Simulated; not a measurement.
## Run report: Si$_{24}$C$_{23}$ (charge +1), geometry relaxation (part 1 of 4)

The run: geometry relaxation of Si$_{24}$C$_{23}$ (defect cell, 47 atoms in the cell, total charge +1). Method and program: DFT, PBE, plane-wave PAW, default files, scalar-relativistic, spin-polarised.

The structure derives from an entry of the Crystallography Open Database. It belongs to a series of runs on one base structure; here: C vacancy, charge +1, ions relaxed.

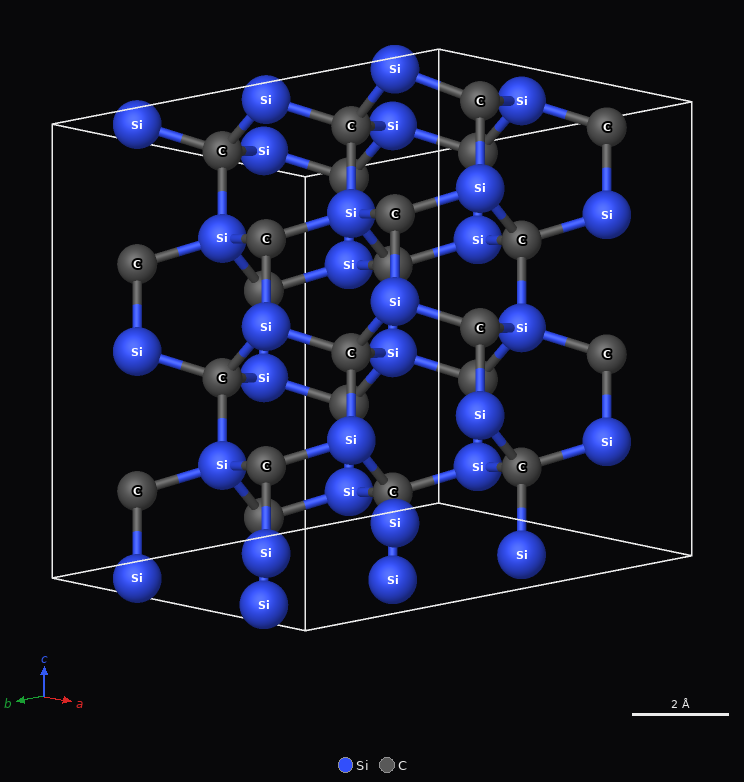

The input geometry (ball-and-stick view of the cell of the calculation, seen at an oblique angle). An atom can appear more than once, as a periodic image. Near neighbours in the periodic cell (some may lie outside the picture): Si has 3 C at 1.87 to 1.94 Å; Si has 4 C at 1.87 to 1.94 Å; C has 4 Si at 1.87 to 1.94 Å.

Key numbers

```json
{"quantity": "outcome", "value": "converged"}
{"quantity": "electrons treated", "value": "187"}
{"quantity": "free energy", "value": "−21047.2949 eV"}
{"quantity": "Fermi energy", "value": "10.936 eV"}
{"quantity": "net moment of the cell", "value": "0.50 μB"}
{"quantity": "integrated absolute moment", "value": "0.52 μB"}
{"quantity": "pressure", "value": "4.67 GPa"}
{"quantity": "final volume", "value": "496.37 Å³"}
{"quantity": "field gradient V_zz (10²¹ V/m²)", "value": "Si 7.44, Si 0.22, Si 0.55, Si −0.52, Si 0.63, Si 0.36, Si 0.72, Si −0.55 (the first 8 of 47 sites)"}
{"quantity": "largest force (length of the vector) at the end", "value": "0.024 eV/Å"}
{"quantity": "hardware", "value": "4 threads of Arm Neoverse V2, 24 GiB of memory available, shared host"}
{"quantity": "wall time", "value": "6.7 min (CPU time 26 min)"}
{"quantity": "peak memory", "value": "2.8 GiB"}
```

The program warns: the SCF threshold is looser than advised for the printed stress. The cell is charged and computed with a neutralising background, so its energy and pressure depend on the cell and aren't those of a real crystal.

Input
```yaml
crystal:
  lattice:
    - [6.152, 0.0, 0.0]
    - [-4.614, 7.991682426, 0.0]
    - [0.0, 0.0, 10.096]
  atoms:
    - { symbol: Si, position: [0.1666666666, 0.2222222222, 0.0118858954], spin: 0.5 }
    - { symbol: Si, position: [0.1666666666, 0.2222222222, 0.5] }
    - { symbol: Si, position: [0.1666666666, 0.5555555556, 0.0] }
    - { symbol: Si, position: [0.1666666666, 0.5555555556, 0.5] }
    - { symbol: Si, position: [0.1666666666, 0.8888888889, 0.0] }
    - { symbol: Si, position: [0.1666666666, 0.8888888889, 0.5] }
    - { symbol: Si, position: [0.6666666666, 0.2222222222, 0.0] }
    - { symbol: Si, position: [0.6666666666, 0.2222222222, 0.5] }
    - { symbol: Si, position: [0.6666666666, 0.5555555556, 0.0] }
    - { symbol: Si, position: [0.6666666666, 0.5555555556, 0.5] }
    - { symbol: Si, position: [0.6666666666, 0.8888888889, 0.0] }
    - { symbol: Si, position: [0.6666666666, 0.8888888889, 0.5] }
    - { symbol: Si, position: [0.3333333334, 0.1111111111, 0.25], spin: 0.5 }
    - { symbol: Si, position: [0.3333333334, 0.1111111111, 0.75] }
    - { symbol: Si, position: [0.3333333334, 0.4444444444, 0.25], spin: 0.5 }
    - { symbol: Si, position: [0.3333333334, 0.4444444444, 0.75] }
    - { symbol: Si, position: [0.3333333334, 0.7777777778, 0.25] }
    - { symbol: Si, position: [0.3333333334, 0.7777777778, 0.75] }
    - { symbol: Si, position: [0.8333333334, 0.1111111111, 0.25], spin: 0.5 }
    - { symbol: Si, position: [0.8333333334, 0.1111111111, 0.75] }
    - { symbol: Si, position: [0.8333333334, 0.4444444444, 0.25] }
    - { symbol: Si, position: [0.8333333334, 0.4444444444, 0.75] }
    - { symbol: Si, position: [0.8333333334, 0.7777777778, 0.25] }
    - { symbol: Si, position: [0.8333333334, 0.7777777778, 0.75] }
    - { symbol: C, position: [0.1666666666, 0.2222222222, 0.6925] }
    - { symbol: C, position: [0.1666666666, 0.5555555556, 0.1925] }
    - { symbol: C, position: [0.1666666666, 0.5555555556, 0.6925] }
    - { symbol: C, position: [0.1666666666, 0.8888888889, 0.1925] }
    - { symbol: C, position: [0.1666666666, 0.8888888889, 0.6925] }
    - { symbol: C, position: [0.6666666666, 0.2222222222, 0.1925] }
    - { symbol: C, position: [0.6666666666, 0.2222222222, 0.6925] }
    - { symbol: C, position: [0.6666666666, 0.5555555556, 0.1925] }
    - { symbol: C, position: [0.6666666666, 0.5555555556, 0.6925] }
    - { symbol: C, position: [0.6666666666, 0.8888888889, 0.1925] }
    - { symbol: C, position: [0.6666666666, 0.8888888889, 0.6925] }
    - { symbol: C, position: [0.3333333334, 0.1111111111, 0.4425] }
    - { symbol: C, position: [0.3333333334, 0.1111111111, 0.9425] }
    - { symbol: C, position: [0.3333333334, 0.4444444444, 0.4425] }
    - { symbol: C, position: [0.3333333334, 0.4444444444, 0.9425] }
    - { symbol: C, position: [0.3333333334, 0.7777777778, 0.4425] }
    - { symbol: C, position: [0.3333333334, 0.7777777778, 0.9425] }
    - { symbol: C, position: [0.8333333334, 0.1111111111, 0.4425] }
    - { symbol: C, position: [0.8333333334, 0.1111111111, 0.9425] }
    - { symbol: C, position: [0.8333333334, 0.4444444444, 0.4425] }
    - { symbol: C, position: [0.8333333334, 0.4444444444, 0.9425] }
    - { symbol: C, position: [0.8333333334, 0.7777777778, 0.4425] }
    - { symbol: C, position: [0.8333333334, 0.7777777778, 0.9425] }
magnetization:
  spin_polarized: true
total_charge: 1
kpoints:
  mp_grid: { grid: [4, 3, 2] }
scf:
  occupations: { method: fermi_dirac, width: 0.01 }
hamiltonian:
  xc: pbe
  pseudopotentials: { kind: paw }
output:
  forces: true
  stress: true
  populations: true
  efg: { contact_densities: true }
relax:
  f_tol: 0.03
  max_steps: 40
```

Launch command:
```bash
dft run input.yaml --threads 4 --pin off --max-ram 10240MiB --backend cpu --events-out ev --progress --plain --runs-dir out
```

The program's output
```
Warning: output.stress: scf.convergence.dr2_threshold = 1e-7 eV (the SCF's general default) is looser than the 4.7e-9 eV advised for a printed stress (1e-10 eV for each atom of the cell: 47). What an SCF threshold leaves in a stress goes as its square root, and in the free energy as the threshold itself, and one threshold admits the most on a small cell: of the crystals measured, under no hybrid functional and no lock of the moments, on runs that ended without the residual-converged pass, on stresses that held no estimate of that error, the worst erred by over 100 MPa in a component at 1e-7 eV an atom and by under 5 at 1e-10. Every solve of this run answers to scf.convergence.dr2_threshold, and the tensor of one is reported: a single SCF on the reported geometry and on this run's grids (its basis.xc_grid and basis.ecutrho_ratio typed), with scf.convergence.dr2_threshold at 4.7e-9 eV or tighter, prints it and tightens no other solve. Else set scf.convergence.dr2_threshold to 4.7e-9 eV or tighter. The threshold is an SCF's pass mark: one that does not reach it within its budget of iterations ends unconverged, or closes short of it on a stop that the run arms, and scf.convergence.dr2_threshold's page says what that costs each kind of run
Engine: dft, aarch64-unknown-linux-gnu
Pseudopotentials: kind: paw
Pseudopotential: Si, paw, valence charge 4, recommended cutoff 420 eV (normal), Si.paw
Pseudopotential: C, paw, valence charge 4, recommended cutoff 420 eV (normal), C.paw
Functional definition: PBE
  parameter kappa = 0.804
  parameter beta = 0.06672455060314922
  exchange = pbe_x(kappa = kappa, mu = beta*pi^2/3)
  correlation = pbe_c(beta = beta)
Crystal: 47 atoms, lattice volume = 496.368 Å³
Basis set: ecut = 420 eV, 9697 PW (Γ), exchange–correlation on 90×128×144 points (8 copies of the dense FFT grid, shifted against one another)
Bands: 142, of which v1, the nominal top of the filled ones, is band 94 counted from 1 (93 counted from 0)
Symmetry: 1 space group operations
Space group: P1 (ITA 1), of the structure as read, at distance tolerance 7.9e-5 Å
Magnetic group: BNS 1.1 (UNI 1), of the structure as read, at distance tolerance 7.9e-5 Å
k-points: 14 of 24 (time reversal used)
Non-local potential: Si, projectors of the file, l = 0: 2, l = 1: 2, l = 2: 2
Non-local potential: C, projectors of the file, l = 0: 2, l = 1: 2, l = 2: 1
PAW form: soft (Blöchl's): semilocal exchange-correlation on the pseudo side does not see the compensation charge
PAW one-centre angular grid: Si, 110 points (default); XC on 64 Gauss nodes
PAW one-centre angular grid: C, 110 points (default); XC on 64 Gauss nodes
Initial density: superposition of atomic densities (chi_scale 0.1, normalization cell)
Starting moments: Σ|m| = 2 μB on 4 of 47 sites
Initial wavefunctions: pseudopotential atomic-orbital guess
Functional: x = pbe(κ = 0.804, μ = 0.2195149727645171), c = pbe(β = 0.06672455060314922)
SCF iter   1: F=—  HF=-21090.945673 eV  |F-HF|=—  |Δ(HF+E_count)|=         —  Δρ=7.68e-2 (↑7.68e-2 ↓7.67e-2)  dr2=1.49e2  dr2_m=6.21e-2  M=0.500 μB ∫|m|=0.634 μB  β_m=0.30  ethr=3.10e-3  ⟨swp⟩=6.0  Hψ=17204  notcnv=0  defer=689
preconditioner: auto → Kerker (q_TF=auto, 2.319 Å⁻¹)  [metal: Δε(μ)=0.003 eV  Ē_g=12.716 eV  σ=0.010 eV  W_gap=0.07  n_scr=96 (ndim 8)  ℏωp=22.8 eV  f_vac=0.000  D(μ)=5.17/eV (n_scr^D=22)]
spin=Collinear: Kerker preconditioning applied to the charge; magnetization (m = ρ↑ − ρ↓) channel mixes plain (no charge-response kernel on spin).
SCF iter   2: F=—  HF=-21063.257130 eV  |F-HF|=—  |Δ(HF+E_count)|=    2.77e1  Δρ=4.71e-2 (↑4.71e-2 ↓4.69e-2)  dr2=5.79e1  dr2_m=3.18e-2  M=0.500 μB ∫|m|=0.601 μB  β_m=0.30  ethr=3.10e-3  ⟨swp⟩=3.0  Hψ=7543  notcnv=0  defer=1151
preconditioner: auto → Resta (q_TF=auto, 2.319 Å⁻¹)  ε∞=4.4  [insulator: Δε(μ)=0.042 eV  Ē_g=12.308 eV  σ=0.010 eV  W_gap=0.52  n_scr=96 (ndim 8)  ℏωp=22.8 eV  f_vac=0.000  D(μ)=5.28/eV (n_scr^D=22)  ε∞_Penn≈4.4]
spin=Collinear: Resta preconditioning applied to the charge; magnetization (m = ρ↑ − ρ↓) channel mixes plain (no charge-response kernel on spin).
SCF iter   3: F=—  HF=-21046.907859 eV  |F-HF|=—  |Δ(HF+E_count)|=    1.63e1  Δρ=1.50e-2 (↑1.48e-2 ↓1.50e-2)  dr2=2.90e0  dr2_m=1.56e-2  M=0.500 μB ∫|m|=0.579 μB  β_m=0.30  ethr=3.10e-3  ⟨swp⟩=3.6  Hψ=7121  notcnv=0  defer=1150
SCF iter   4: F=—  HF=-21046.560330 eV  |F-HF|=—  |Δ(HF+E_count)|=   3.48e-1  Δρ=5.15e-3 (↑4.74e-3 ↓5.15e-3)  dr2=3.22e-1  dr2_m=8.31e-3  M=0.500 μB ∫|m|=0.565 μB  β_m=0.30  ethr=1.55e-3  ⟨swp⟩=2.7  Hψ=4570  notcnv=0  defer=1163
SCF iter   5: F=—  HF=-21046.607509 eV  |F-HF|=—  |Δ(HF+E_count)|=   4.72e-2  Δρ=1.90e-3 (↑1.56e-3 ↓1.90e-3)  dr2=6.04e-2  dr2_m=4.75e-3  M=0.500 μB ∫|m|=0.548 μB  β_m=0.30  ethr=1.72e-4  ⟨swp⟩=3.8  Hψ=5684  notcnv=0  defer=1164
SCF iter   6: F=—  HF=-21046.620354 eV  |F-HF|=—  |Δ(HF+E_count)|=   1.28e-2  Δρ=9.91e-4 (↑9.91e-4 ↓9.21e-4)  dr2=6.13e-3  dr2_m=2.71e-3  M=0.500 μB ∫|m|=0.537 μB  β_m=0.30  ethr=3.23e-5  ⟨swp⟩=4.2  Hψ=5022  notcnv=0  defer=1164
SCF iter   7: F=—  HF=-21046.625927 eV  |F-HF|=—  |Δ(HF+E_count)|=   5.57e-3  Δρ=7.49e-4 (↑7.49e-4 ↓7.06e-4)  dr2=2.00e-3  dr2_m=1.59e-3  M=0.500 μB ∫|m|=0.531 μB  β_m=0.30  ethr=3.28e-6  ⟨swp⟩=3.5  Hψ=6057  notcnv=0  defer=1156
Mixer restart at iter 7: flushing history
spin-set hold released at iteration 7 (site moments contracting): the magnetisation degrees of freedom join the quasi-Newton model from the next iteration; the mixer history was flushed
SCF iter   8: F=—  HF=-21046.628150 eV  |F-HF|=—  |Δ(HF+E_count)|=   2.22e-3  Δρ=5.77e-4 (↑5.77e-4 ↓5.39e-4)  dr2=1.22e-3  dr2_m=9.45e-4  M=0.500 μB ∫|m|=0.527 μB  β_m=0.65  ethr=1.07e-6  ⟨swp⟩=2.1  Hψ=4178  notcnv=0  defer=1156
SCF iter   9: F=—  HF=-21046.631856 eV  |F-HF|=—  |Δ(HF+E_count)|=   3.71e-3  Δρ=9.24e-5 (↑9.24e-5 ↓6.04e-5)  dr2=3.49e-5  dr2_m=2.14e-5  M=0.500 μB ∫|m|=0.519 μB  β_m=0.82  ethr=6.50e-7  ⟨swp⟩=3.0  Hψ=5811  notcnv=0  defer=1156
SCF iter  10: F=—  HF=-21046.631933 eV  |F-HF|=—  |Δ(HF+E_count)|=   7.62e-5  Δρ=3.27e-5 (↑3.27e-5 ↓2.13e-5)  dr2=1.02e-5  dr2_m=2.18e-6  M=0.500 μB ∫|m|=0.519 μB  β_m=0.85  ethr=1.20e-8  ⟨swp⟩=4.0  Hψ=11320  notcnv=0
SCF iter  11: F=—  HF=-21046.631939 eV  |F-HF|=—  |Δ(HF+E_count)|=   6.24e-6  Δρ=9.70e-6 (↑9.70e-6 ↓6.47e-6)  dr2=4.04e-7  dr2_m=2.35e-7  M=0.500 μB ∫|m|=0.519 μB  β_m=0.93  ethr=5.43e-9  ⟨swp⟩=3.9  Hψ=10173  notcnv=0
SCF iter  12: F=-21046.631940 eV  HF=-21046.631940 eV  |F-HF|=1.44e-8  |Δ(HF+E_count)|=   8.68e-7  Δρ=4.06e-6 (↑4.06e-6 ↓2.72e-6)  dr2=1.48e-7  dr2_m=3.64e-8  M=0.500 μB ∫|m|=0.519 μB  ethr=2.16e-10  ⟨swp⟩=3.0  Hψ=8636  notcnv=0
SCF 1 converged in 12 iterations: F = -21046.631940 eV  dr2 = 1.48e-7
  greatest PAW one-centre occupation: 0.652 electrons in one spin orbital (limit 2), on the C atom at site 25 (counted from 0), in its partial waves of l = 0
relax step   1: F+E_penalty+E_count = -21046.63193970 eV  Δ(F+E_penalty+E_count) = +0.000e0 eV  max|allowed force component| = 1.427e0 eV/Å  Δτ_max = 0.0000 Å  (12 SCF iters, dr2 threshold 2.25e-5 eV, accepted)
Initial density: handed on by an earlier stage of this run
Starting moments: Σ|m| = 2 μB on 4 of 47 sites; this step starts from the density that it was given
Initial wavefunctions: those handed on with the density
iter 1 solved again at ethr=4.79e-5 eV; its pass at ethr=3.10e-3 eV (dr2=8.96e-2 eV) is discarded
SCF iter   1: F=—  HF=-21047.096022 eV  |F-HF|=—  |Δ(HF+E_count)|=         —  Δρ=2.06e-3 (↑2.06e-3 ↓1.94e-3)  dr2=9.04e-2  dr2_m=5.15e-4  M=0.498 μB ∫|m|=0.520 μB  β_m=0.30  ethr=4.79e-5  ⟨swp⟩=2.4  Hψ=13818  notcnv=0  defer=1167
preconditioner: auto → Resta (q_TF=auto, 2.319 Å⁻¹)  ε∞=4.8  [insulator: Δε(μ)=0.047 eV  Ē_g=11.756 eV  σ=0.010 eV  W_gap=0.82  n_scr=96 (ndim 8)  ℏωp=22.8 eV  f_vac=0.000  D(μ)=1.06/eV (n_scr^D=0)  ε∞_Penn≈4.8]
spin=Collinear: Resta preconditioning applied to the charge; magnetization (m = ρ↑ − ρ↓) channel mixes plain (no charge-response kernel on spin).
SCF iter   2: F=—  HF=-21047.082338 eV  |F-HF|=—  |Δ(HF+E_count)|=   1.37e-2  Δρ=1.47e-3 (↑1.47e-3 ↓1.36e-3)  dr2=4.19e-2  dr2_m=3.49e-4  M=0.499 μB ∫|m|=0.520 μB  β_m=0.63  ethr=4.79e-5  ⟨swp⟩=1.1  Hψ=2892  notcnv=0  defer=1167
SCF iter   3: F=—  HF=-21047.071684 eV  |F-HF|=—  |Δ(HF+E_count)|=   1.07e-2  Δρ=2.55e-4 (↑2.55e-4 ↓2.10e-4)  dr2=8.44e-4  dr2_m=5.09e-5  M=0.500 μB ∫|m|=0.520 μB  β_m=0.69  ethr=2.24e-5  ⟨swp⟩=3.3  Hψ=5304  notcnv=0  defer=1168
SCF iter   4: F=—  HF=-21047.071789 eV  |F-HF|=—  |Δ(HF+E_count)|=   1.05e-4  Δρ=1.04e-4 (↑1.04e-4 ↓6.91e-5)  dr2=8.97e-5  dr2_m=1.50e-5  M=0.500 μB ∫|m|=0.520 μB  β_m=0.81  ethr=4.52e-7  ⟨swp⟩=2.0  Hψ=5989  notcnv=0  defer=1168
iter 5 did not close the SCF: its close was put off for a magnetic moment that had not settled (scf_convergence_deferred on its scf_iter line)
SCF iter   5: F=-21047.071858 eV  HF=-21047.071855 eV  |F-HF|=3.73e-6  |Δ(HF+E_count)|=   6.56e-5  Δρ=3.75e-5 (↑3.75e-5 ↓1.95e-5)  dr2=8.20e-6  dr2_m=2.71e-6  M=0.500 μB ∫|m|=0.520 μB  β_m=0.90  ethr=4.80e-8  ⟨swp⟩=4.0  Hψ=10968  notcnv=0
iter 6 did not close the SCF: its close was put off for a magnetic moment that had not settled (scf_convergence_deferred on its scf_iter line)
SCF iter   6: F=-21047.071866 eV  HF=-21047.071865 eV  |F-HF|=3.27e-7  |Δ(HF+E_count)|=   1.07e-5  Δρ=1.12e-5 (↑1.12e-5 ↓8.61e-6)  dr2=8.45e-7  dr2_m=3.13e-7  M=0.500 μB ∫|m|=0.520 μB  β_m=0.95  ethr=4.38e-9  ⟨swp⟩=1.0  Hψ=9750  notcnv=0
SCF iter   7: F=-21047.071867 eV  HF=-21047.071867 eV  |F-HF|=5.37e-8  |Δ(HF+E_count)|=   1.34e-6  Δρ=4.44e-6 (↑4.44e-6 ↓3.23e-6)  dr2=2.04e-7  dr2_m=3.42e-8  M=0.500 μB ∫|m|=0.520 μB  ethr=4.52e-10  ⟨swp⟩=1.0  Hψ=10105  notcnv=0
SCF 2 converged in 7 iterations: F = -21047.071867 eV  dr2 = 2.04e-7
[... from here on the iterations of each SCF are left out, up to the last one ...]
relax step   2: F+E_penalty+E_count = -21047.07186670 eV  Δ(F+E_penalty+E_count) = -4.399e-1 eV  max|allowed force component| = 7.752e-1 eV/Å  Δτ_max = 0.0815 Å  (7 SCF iters, dr2 threshold 1.00e-4 eV, accepted)
[... from here on the SCF iterations and repeated set-up lines of each step are left out, up to the last step ...]
SCF 3 converged in 7 iterations: F = -21047.283257 eV  dr2 = 2.85e-7
relax step   3: F+E_penalty+E_count = -21047.28325692 eV  Δ(F+E_penalty+E_count) = -2.114e-1 eV  max|allowed force component| = 1.870e-1 eV/Å  Δτ_max = 0.0528 Å  (7 SCF iters, dr2 threshold 3.76e-5 eV, accepted)
SCF 4 converged in 8 iterations: F = -21047.278098 eV  dr2 = 3.71e-9
relax step   4: F+E_penalty+E_count = -21047.27809766 eV  Δ(F+E_penalty+E_count) = +5.159e-3 eV  max|allowed force component| = 2.368e-1 eV/Å  Δτ_max = 0.0338 Å  (8 SCF iters, dr2 threshold 2.19e-6 eV, rejected (line search))
SCF 5 converged in 9 iterations: F = -21047.294558 eV  dr2 = 1.84e-10
relax step   5: F+E_penalty+E_count = -21047.29455785 eV  Δ(F+E_penalty+E_count) = -1.130e-2 eV  max|allowed force component| = 3.950e-2 eV/Å  Δτ_max = 0.0165 Å  (9 SCF iters, accepted)
SCF 6 converged in 8 iterations: F = -21047.294785 eV  dr2 = 1.52e-10
relax step   6: F+E_penalty+E_count = -21047.29478492 eV  Δ(F+E_penalty+E_count) = -2.271e-4 eV  max|allowed force component| = 3.964e-2 eV/Å  Δτ_max = 0.0122 Å  (8 SCF iters, accepted)
SCF iter   1: F=—  HF=-21047.295458 eV  |F-HF|=—  |Δ(HF+E_count)|=         —  Δρ=3.49e-4 (↑3.49e-4 ↓3.44e-4)  dr2=2.36e-3  dr2_m=5.93e-6  M=0.500 μB ∫|m|=0.524 μB  β_m=0.30  ethr=1.06e-5  ⟨swp⟩=3.0  Hψ=7971  notcnv=0  defer=1194
preconditioner: auto → Resta (q_TF=auto, 2.319 Å⁻¹)  ε∞=4.8  [insulator: Δε(μ)=0.071 eV  Ē_g=11.744 eV  σ=0.010 eV  W_gap=0.66  n_scr=96 (ndim 8)  ℏωp=22.8 eV  f_vac=0.000  D(μ)=3.15/eV (n_scr^D=10)  ε∞_Penn≈4.8]
spin=Collinear: Resta preconditioning applied to the charge; magnetization (m = ρ↑ − ρ↓) channel mixes plain (no charge-response kernel on spin).
SCF iter   2: F=—  HF=-21047.295066 eV  |F-HF|=—  |Δ(HF+E_count)|=   3.92e-4  Δρ=2.47e-4 (↑2.47e-4 ↓2.42e-4)  dr2=1.12e-3  dr2_m=3.43e-6  M=0.500 μB ∫|m|=0.524 μB  β_m=0.63  ethr=1.26e-6  ⟨swp⟩=1.2  Hψ=4614  notcnv=0  defer=1186
SCF iter   3: F=—  HF=-21047.294750 eV  |F-HF|=—  |Δ(HF+E_count)|=   3.16e-4  Δρ=3.34e-5 (↑3.34e-5 ↓3.09e-5)  dr2=1.25e-5  dr2_m=1.88e-7  M=0.500 μB ∫|m|=0.524 μB  β_m=0.68  ethr=5.97e-7  ⟨swp⟩=2.0  Hψ=5037  notcnv=0  defer=1186
SCF iter   4: F=—  HF=-21047.294944 eV  |F-HF|=—  |Δ(HF+E_count)|=   1.94e-4  Δρ=1.08e-5 (↑1.08e-5 ↓9.88e-6)  dr2=1.24e-6  dr2_m=3.45e-8  M=0.500 μB ∫|m|=0.524 μB  β_m=0.79  ethr=6.68e-9  ⟨swp⟩=2.0  Hψ=5348  notcnv=0  defer=1186
iter 5 did not close the SCF: its close was put off for a magnetic moment that had not settled (scf_convergence_deferred on its scf_iter line)
SCF iter   5: F=-21047.294944 eV  HF=-21047.294944 eV  |F-HF|=1.81e-8  |Δ(HF+E_count)|=   4.27e-7  Δρ=1.95e-6 (↑1.95e-6 ↓1.53e-6)  dr2=3.95e-8  dr2_m=3.38e-9  M=0.500 μB ∫|m|=0.524 μB  β_m=0.86  ethr=5.35e-11  ⟨swp⟩=2.9  Hψ=12010  notcnv=0
iter 6 did not close the SCF: its close was put off for a magnetic moment that had not settled (scf_convergence_deferred on its scf_iter line)
SCF iter   6: F=-21047.294944 eV  HF=-21047.294944 eV  |F-HF|=1.51e-9  |Δ(HF+E_count)|=   3.03e-8  Δρ=5.48e-7 (↑5.48e-7 ↓4.67e-7)  dr2=3.05e-9  dr2_m=4.63e-10  M=0.500 μB ∫|m|=0.524 μB  β_m=0.93  ethr=2.11e-11  ⟨swp⟩=1.9  Hψ=9804  notcnv=0
SCF iter   7: F=-21047.294944 eV  HF=-21047.294944 eV  |F-HF|=2.98e-10  |Δ(HF+E_count)|=   3.26e-9  Δρ=2.04e-7 (↑2.04e-7 ↓1.70e-7)  dr2=6.57e-10  dr2_m=5.57e-11  M=0.500 μB ∫|m|=0.524 μB  ethr=1.63e-12  ⟨swp⟩=1.0  Hψ=9493  notcnv=0
SCF 7 converged in 7 iterations: F = -21047.294944 eV  dr2 = 6.57e-10
relax step   7: F+E_penalty+E_count = -21047.29494424 eV  Δ(F+E_penalty+E_count) = -1.593e-4 eV  max|allowed force component| = 2.055e-2 eV/Å  Δτ_max = 0.0101 Å  (7 SCF iters, accepted)
```

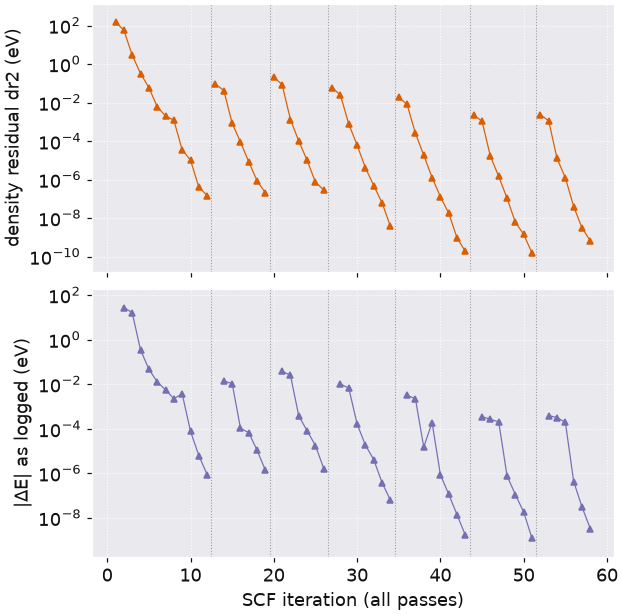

Convergence of the self-consistent field: density residual dr2 and size of the energy change against the SCF iteration. The dotted lines part the SCF passes of the relaxation: geometry steps, rejected trials and re-solves on a re-selected basis. The 7 passes take 7 to 12 iterations each, 58 in all.
